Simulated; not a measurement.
# Be3N2 (P6_3/mmc): N_i (9-fold void), q = +1, part 2 of 2

How does the lattice of Be3N2 (P6_3/mmc) respond to N_i (9-fold void) at charge +1, and which states lie at the filling edge? The model is a cell of 120 host atoms with 1 N put in.

Plane-wave PAW DFT, PBEsol; relaxation and single points of a defect supercell at fixed charge in a uniform background.

So far: Set-up; Relaxation, PBEsol.

## 2. Relaxation, PBEsol (continued)

Level of this step: plane-wave PAW DFT, PBEsol; relaxation of all atoms of a defect supercell at fixed charge in a uniform background.

Relaxation path:

| step | energy less that of the first step (eV) | largest force component (eV/Å) |
| --- | --- | --- |
| 1 | 0.0000 | 3.2929 |
| 2 | -2.8508 | 3.0683 |
| 3 | -4.9851 | 2.6993 |
| 4 | -5.6123 | 2.9527 |
| 5 | -6.5005 | 1.6189 |
| 6 | -7.1536 | 1.5525 |
| 7 | -7.5398 | 0.4815 |
| 8 | -7.7242 | 0.3851 |
| 9 | -7.8136 | 0.2274 |
| 10 | -7.8296 | 0.0589 |
| 11 | -7.8305 | 0.0503 |
| 12 | -7.8315 | 0.0225 |
| 13 | -7.8315 | 0.0140 |
| 14 | -7.8313 | 0.0667 |
| 15 | -7.8313 | 0.0238 |
| 16 | -7.8317 | 0.0034 |

Relaxation steps 14, 15 were tried and not accepted.

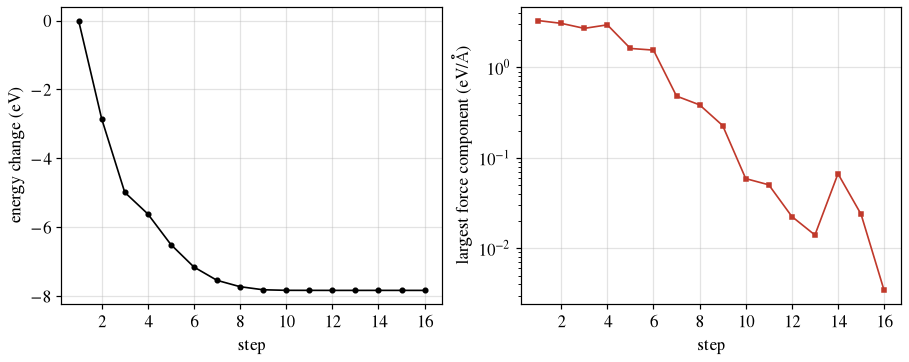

Energy and largest force along the relaxation.

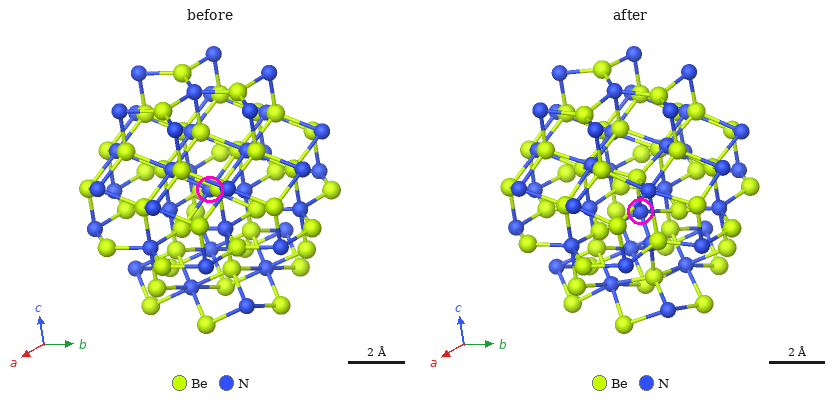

Before and after: the atoms that start within 5 Å of the centre. N121, which moves most, is ringed if it is among them.

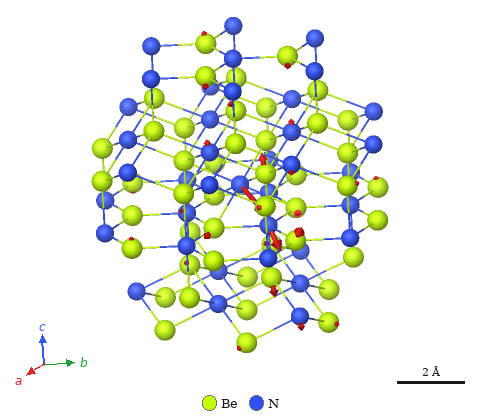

Displacements in the relaxation from the typed sites near the centre, scaled, the mean shift taken out; the longest in the cell stands for 1.24 Å.

The atoms that moved most (Å, from the sites as typed, ahead of the random displacement, the mean shift of all atoms taken out):

| atom | dx | dy | dz | length |
| --- | --- | --- | --- | --- |
| N121 | 0.006 | 1.181 | -0.393 | 1.245 |
| N89 | -0.010 | 0.446 | -0.468 | 0.647 |
| Be78 | -0.001 | 0.246 | 0.331 | 0.412 |
| Be68 | 0.001 | -0.108 | 0.341 | 0.357 |
| Be65 | -0.001 | 0.085 | -0.344 | 0.355 |
| Be75 | 0.000 | -0.004 | 0.250 | 0.250 |
| Be107 | 0.100 | -0.117 | -0.178 | 0.235 |
| Be76 | -0.095 | -0.113 | -0.176 | 0.230 |

The largest force component ends at 0.0034 eV/Å, within the tolerance of 0.02 eV/Å. The energy fell by 7.83 eV, counted from the randomly displaced start.

Neighbours of N121 at the end:

| atom | distance (Å) |
| --- | --- |
| N89 | 1.280 |
| Be68 | 1.607 |
| Be107 | 1.702 |
| Be76 | 1.707 |
| Be78 | 2.344 |
| Be65 | 2.511 |
| N118 | 2.556 |
| N60 | 2.560 |

Among the atoms that came to bonding distance: N89–N121 1.28 Å (from 1.84).

## 3. Single point

Defect states can disperse in a cell of this size, so the energy is taken again at a 2×2×2 shifted mesh, on the relaxed structure. This run also reports how far each state near the gap is spread, and the spin density at the nuclei.

The sampling is now a 2×2×2 shifted mesh.

Input file qp1_M2.point/input.yaml:

```yaml
crystal:
  checkpoint: "../qp1_M2.relax.run"
  host: checkpoint
total_charge: 1
basis:
  ecutwfc: 420
  xc_grid: 2
hamiltonian:
  xc: pbesol
kpoints:
  mp_grid: { grid: [2, 2, 2], shift: [0.5, 0.5, 0.5] }
magnetization:
  spin_polarized: true
  initial_magnetization: 2
  spin_locking: { lock_magnetization: hard }
scf:
  occupations: { method: fermi_dirac, width: 0.01 }
  max_iter: 100
output:
  forces: true
  eigenvalues: true
  charged_corrections:
    epsilon: [4.54, 4.54, 5.47]
    static_epsilon: [11.71, 11.71, 32.82]
    defect_position: [0.5, 0.833333, 0.835757]
  eigenstates: { localisation: true }
  populations: true
  efg: {}
checkpoint:
  read: "../qp1_M2.relax.run"
  write: "../qp1_M2.point.run"
  compress: false
  write_wavefunctions: false
  write_every: 100000
```

Run with:

```
$ dft run input.yaml --threads 4 --pin off --max-ram 7536MiB --backend cpu --events-out ev --progress --plain --runs-dir out
```

Numbers of over 12 decimals in the logs are rounded to 6 here.

The log of the run:

```text
[...]
crystal.checkpoint: the structure is that of <dir>, a `relax` run, at its step 16: its result, under pbesol at a charge of 1 e; 121 atoms read, 0 with a starting moment; crystal.structure_sha256 for this input is
[...]
Crystal: 121 atoms, lattice volume = 812.349 Å³
Basis set: ecut = 420 eV, 15933 PW (Γ), exchange–correlation on 144×144×144 points (8 copies of the dense FFT grid, shifted against one another)
Bands: 316, of which v1, the nominal top of the filled ones, is band 194 counted from 1 (193 counted from 0)
Symmetry: 1 space group operations
[...]
k-points: 4 of 8 (time reversal used)
[...]
Stability of the state it starts from, as read at its close in the collinear treatment: not read negative (Ritz values of 1 − χ₀K, real part plus size of imaginary part, from 0.99 to 1.5, by its mixing steps under no symmetry); [...]
Starting moments: Σ|m| = 2 μB on 121 of 121 sites; this step starts from the density that it was given
[...]
iter 1 solved again at ethr=3.00e-7 eV; its pass at ethr=3.10e-3 eV (dr2=1.16e-3 eV) is discarded
[...]
SCF iter   6: F=-25188.848186 eV  HF=-25188.848186 eV  |F-HF|=6.23e-9  |Δ(HF+E_count)|=   6.56e-9  Δρ=7.95e-7 (↑7.48e-7 ↓7.95e-7)  dr2=1.27e-8  dr2_m=6.29e-10  M=2.000 μB ∫|m|=2.075 μB  ethr=2.58e-11  ⟨swp⟩=3.5  Hψ=5656  notcnv=0
SCF 1 converged in 6 iterations: F = -25188.848186 eV  dr2 = 1.27e-8
[...]
SCF converged after 6 iterations
[...]
Magnetization: 2.0000 μB (195.0000 up, 193.0000 down)
Absolute magnetization: 2.0764 μB (∫|ρ↑−ρ↓|, with the PAW one-centre terms)
[...]
Per-site moments (μB) at R_I (Å): [(0.000364321, 0.678119), (1.095987980176609e-5, 0.683376), (0.000523708, 0.681746), [... 118 left out ...]
Free energy (F): -25188.848186 eV
[...]
Internal energy: -25188.848186 eV  (E = F + TS)
E sigma→0 (E₀):  -25188.848186 eV
Fermi energy:    8.933346 (↑ 10.311498, ↓ 8.535339) eV
[...]
--- Forces (eV/Å), atoms counted from 1 ---
  atom   1  Be     0.00035456     0.00277236    -0.00042041
  atom   2  Be    -0.00118160    -0.00297765     0.00141589
  [... 36 atoms left out ...]
  atom  39  Be    -0.00382401     0.00199530     0.00142025
  [... 8 atoms left out ...]
  atom  48  Be    -0.00233413    -0.01618895     0.00202890
  [... 2 atoms left out ...]
  atom  51  N     -0.00042927     0.00212032    -0.00489731
  [... 8 atoms left out ...]
  atom  60  N     -0.00568327     0.02904851    -0.00533469
  [... 7 atoms left out ...]
  atom  68  Be     0.00044337     0.01050553     0.02698657
  [... 7 atoms left out ...]
  atom  76  Be    -0.01737929    -0.01584388    -0.00265425
  [... 20 atoms left out ...]
  atom  97  Be     0.00385382     0.00201506     0.00228907
  [... 9 atoms left out ...]
  atom 107  Be     0.01496379    -0.01475642    -0.00573800
  [... 10 atoms left out ...]
  atom 118  N      0.00679899     0.03134149    -0.00610434
  [... 2 atoms left out ...]
  atom 121  N     -0.00009488     0.02955268    -0.04050322
  max |Σ_I F_I| component: 3.91e-5 eV/Å
--- PAW observables at the nuclei: V_zz in 10²¹ V/m², potentials from the cell's mean, atoms counted from 1 ---
  [... 76 lines on atoms farther from the defect left out ...]
  atom  39  Be V_zz =    -0.301620   η = 0.4530   by run symmetry: allowed
            electrostatic potential = -243.641808 V   contact ρ = 235.636636 e/Å³   contact ρ_s (e/Å³): all electrons +0.000275, valence -0.000207
  [... 16 lines on atoms farther from the defect left out ...]
  atom  48  Be V_zz =    +1.223736   η = 0.0304   by run symmetry: allowed
[...]
atom  51  N  V_zz =    -0.897866   η = 0.4069   by run symmetry: allowed
[...]
atom  60  N  V_zz =    +2.357873   η = 0.1388   by run symmetry: allowed
[...]
atom  68  Be V_zz =    +0.092170   η = 0.1028   by run symmetry: allowed
[...]
atom  76  Be V_zz =    -1.052864   η = 0.6176   by run symmetry: allowed
[...]
atom  97  Be V_zz =    -0.300602   η = 0.4661   by run symmetry: allowed
[...]
atom 107  Be V_zz =    -1.046718   η = 0.6319   by run symmetry: allowed
[...]
atom 118  N  V_zz =    +2.366827   η = 0.1301   by run symmetry: allowed
[...]
atom 121  N  V_zz =    +3.282403   η = 0.2263   by run symmetry: allowed
[...]
F Makov-Payne    = n/a  (the rows are of the electrons' constant alone; dft place-levels tells what screens the charge)
[...]
--- Band table (eV; the first three rows and the last of 8) ---
[...]
[... further k-points left out ...]
--- Löwdin populations: 121 sites ---
  site symbol       q [e]    m [muB]
     0     Be      0.5192     0.0003
     1     Be      0.5192     0.0000
  [... 36 atoms left out ...]
    38     Be      0.5169    -0.0007
  [... 8 atoms left out ...]
    47     Be      0.5129    -0.0007
  [... 2 atoms left out ...]
    50      N      6.7894    -0.0003
  [... 8 atoms left out ...]
    59      N      6.8311     0.0595
  [... 7 atoms left out ...]
    67     Be      0.5120    -0.0002
  [... 7 atoms left out ...]
    75     Be      0.4882    -0.0020
  [... 20 atoms left out ...]
    96     Be      0.5168    -0.0007
  [... 9 atoms left out ...]
   106     Be      0.4888    -0.0018
  [... 10 atoms left out ...]
   117      N      6.8314     0.0601
  [... 2 atoms left out ...]
   120      N      5.8267     0.6954
  spilling = 0.048262 (of n_electrons = 388.000000)
```

It took 2.2 min on 4 threads of Intel Xeon Platinum 8488C (Sapphire Rapids), shared host; peak memory 5.3 GiB.

In the SCF lines HF is the Harris–Foulkes energy and dr2 the Hartree energy of the density residual, in eV; the loop may stop once dr2 is under the threshold and the program's other checks hold. Hψ counts applications of the Hamiltonian.

Under PBEsol at a 2×2×2 shifted mesh the largest force component on this structure is 0.04 eV/Å.

States next to the filling edge at the first k-point, on the run's own zero (eigenstates.tsv). The participation number counts the atoms that a state is spread over, of 121; bands count from 0.

| spin | band | energy (eV) | occupation | participation | largest share on | share |
| --- | --- | --- | --- | --- | --- | --- |
| down | 187 | 7.316 | 1.00 | 48.2 | N84 | 0.07 |
| down | 188 | 7.363 | 1.00 | 53.2 | N30 | 0.04 |
| down | 189 | 7.496 | 1.00 | 57.3 | N57 | 0.04 |
| down | 190 | 7.513 | 1.00 | 53.3 | N116 | 0.04 |
| down | 191 | 7.544 | 1.00 | 41.4 | N25 | 0.07 |
| down | 192 | 7.808 | 1.00 | 45.1 | N115 | 0.05 |
| down | 193 | 9.145 | 0.00 | 6.2 | N121 | 0.30 |
| down | 194 | 9.894 | 0.00 | 4.6 | N89 | 0.40 |
| down | 195 | 12.313 | 0.00 | 92.8 | Be16 | 0.02 |
| down | 196 | 12.459 | 0.00 | 88.5 | Be44 | 0.02 |
| down | 197 | 12.582 | 0.00 | 75.9 | Be17 | 0.03 |
| up | 189 | 7.476 | 1.00 | 52.9 | N56 | 0.05 |
| up | 190 | 7.506 | 1.00 | 52.2 | N27 | 0.04 |
| up | 191 | 7.528 | 1.00 | 37.6 | N25 | 0.08 |
| up | 192 | 7.799 | 1.00 | 43.5 | N115 | 0.05 |
| up | 193 | 8.232 | 1.00 | 9.4 | N121 | 0.23 |
| up | 194 | 8.741 | 1.00 | 5.0 | N89 | 0.37 |
| up | 195 | 12.307 | 0.00 | 93.0 | Be16 | 0.02 |
| up | 196 | 12.449 | 0.00 | 88.5 | Be44 | 0.02 |
| up | 197 | 12.562 | 0.00 | 77.3 | Be46 | 0.03 |
| up | 198 | 12.986 | 0.00 | 81.1 | Be45 | 0.04 |
| up | 199 | 13.013 | 0.00 | 66.6 | Be77 | 0.04 |

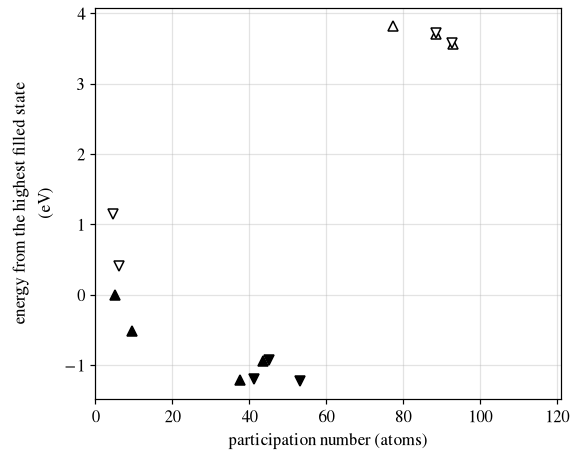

States next to the filling edge at the first k-point: energy against spread. Filled marks are occupied, open marks empty; triangles up and down are the spins.

Under PBEsol at the first k-point of a 2×2×2 shifted mesh, the highest filled state is spin up, spread over 5 of 121 atoms, and the lowest empty one, 0.40 eV above it, is spin down, spread over 6 of 121 atoms.

Valence electrons by atom (Löwdin), nearest atoms first, with the excess over far atoms of the same element, which can also hold differences between inequivalent host sites (the log counts sites from 0):

| atom | distance from the centre (Å) | electrons | excess |
| --- | --- | --- | --- |
| N121 | 1.24 | 5.827 | -0.994 |
| Be48 | 1.82 | 0.513 | -0.005 |
| Be39 | 1.88 | 0.517 | -0.001 |
| Be97 | 1.88 | 0.517 | -0.001 |
| N60 | 1.88 | 6.831 | 0.010 |
| N118 | 1.89 | 6.831 | 0.011 |
| Be68 | 1.93 | 0.512 | -0.006 |
| Be76 | 1.95 | 0.488 | -0.030 |

The largest moments in the atoms' spheres: N89 0.37, N121 0.30, N90 0.04, N118 0.04, N60 0.04, N28 0.04 μB.

Contact couplings A = (2/3) μ0 ge μB gN μN ρs / (2S h), for each element's most abundant magnetic isotope:

| atom | isotope | distance from the centre (Å) | contact spin density (e/Å³) | A (MHz) |
| --- | --- | --- | --- | --- |
| Be68 | 9Be | 1.93 | 0.136 | -6.3 |
| Be65 | 9Be | 3.33 | 0.106 | -4.9 |
| N121 | 14N | 1.24 | 0.205 | 4.9 |
| N82 | 14N | 3.60 | 0.183 | 4.4 |
| N89 | 14N | 2.46 | 0.179 | 4.3 |
| N113 | 14N | 3.59 | 0.178 | 4.3 |
| N60 | 14N | 1.88 | 0.156 | 3.7 |
| N118 | 14N | 1.89 | 0.153 | 3.7 |
| N90 | 14N | 4.46 | 0.152 | 3.6 |
| N28 | 14N | 4.45 | 0.149 | 3.6 |

From the caveats of place-levels on the PBEsol run of this state at a 2×2×2 shifted mesh, each cut to its opening words:

- charge +1 (2 μB): the far atoms show a dipole or second moment of the defect's charge, for which the correction takes or leaves out 0.637 eV: further moments aren't read, and [...]
- charge +1 (2 μB): its displacements don't fall off away from the defect: farther atoms stand 0.06 Å off the host's places

## 4. What came out

- charge: +1
- total moment: 2.00 μB, locked in the input
- energy over the lowest state of this charge, uncorrected: 0.24 eV
- energy gained in the first finished relaxation of this state as set up: 7.83 eV, from the start as set up
- largest displacement from the places given at the start: 1.24 Å
- neighbours of N121: N 1.28, Be 1.61, Be 1.70, Be 1.71, Be 2.34, Be 2.51, N 2.56, N 2.56 Å
- correction by place-levels, image charge and alignment (PBEsol): 0.50 eV
- highest filled state at the first k-point: spin up, spread over 5 of 121 atoms
- lowest empty state at the first k-point: 0.40 eV above it, spin down, spread over 6 of 121 atoms
- largest contact hyperfine coupling: -6.3 MHz (9Be, Be68)

What this shows: At charge +1 the cell relaxes by 7.83 eV from its start (a figure that depends in part on that start) in its first finished relaxation; after the last one (PBEsol) atoms stand up to 1.24 Å from the places given at the start; at the first k-point the highest filled state is spread over 5 of 121 atoms and the lowest empty one lies 0.40 eV above it. place-levels (PBEsol) holds charge +1 at 0 μB (lowest) and 2 μB (0.29 eV over the lowest), and puts (+1/0) at 0.95 eV above the valence top, with a gap of 3.25 eV. Another run of this charge, with another spin or start, lies 0.24 eV lower under PBEsol at a 2×2×2 shifted mesh, so this is not the ground state. The energy fell by 7.832 eV from the randomly displaced start; against the sites as typed, N121 ends farthest off, by 1.24 Å, once the mean shift is taken out. N121 ends 1.24 Å from where it was put, so the defect's name tells the start alone. Keep in mind: PBEsol makes the gap too small and tends to spread out bound carriers.

[Logs are printed without paths, hosts, clocks, repeated set-up lines and the standing remarks that a program may print on its own settings, such as how far it seeks lower states.]

[Hosts, paths, dates, database ids (printed as entryN), source tags and the programs' standing remarks are cut or masked in the printed files.]

[A defect's name tells the site on which it was built; relaxed atoms can leave that site.]

[For some hosts the program warned that the k-mesh of the response run may be too coarse for force constants and the static dielectric constant; such warnings are not shown here.]
